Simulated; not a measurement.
# Relaxation around an O vacancy in LaOF

An O vacancy in LaOF, a crystal with space group R3̄m: charge state +1, in a supercell of 35 atoms whose total spin moment was set to 1 μB. The atoms were relaxed with PBEsol.

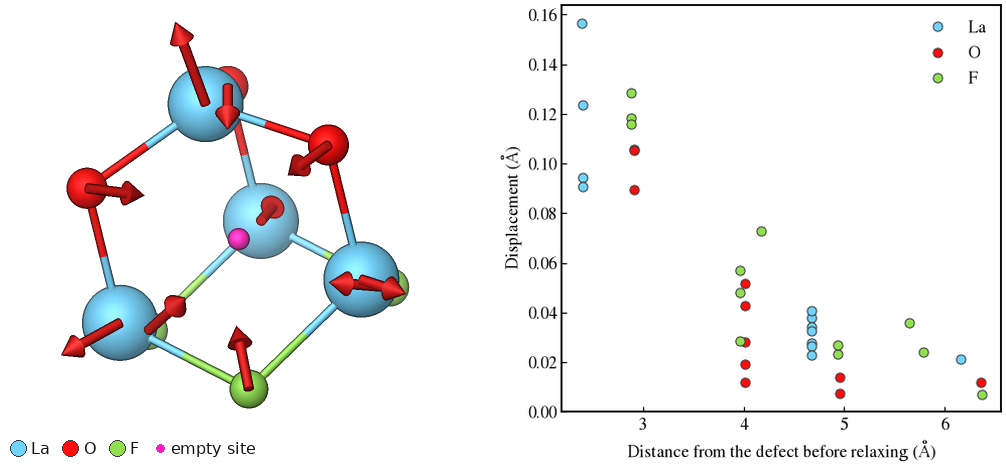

Left: the surroundings of the defect before relaxing, with arrows 10 times as long as the displacements. Right: how far each atom moves.

The nearest neighbours of the empty site are four La. Their distance from it grows from 2.40 to 2.51 Å on average. The largest displacement is 0.16 Å; beyond 3.5 Å, half the shortest distance between a defect and its periodic image, no atom moves by more than 0.08 Å.

Run time: 67 s on 2 threads of Arm Neoverse V2, shared host (relaxation of atoms, PBEsol, spin-polarised, La12O11F12, 35 atoms, charge +1, k-mesh 1×1×1, cutoff 420 eV).
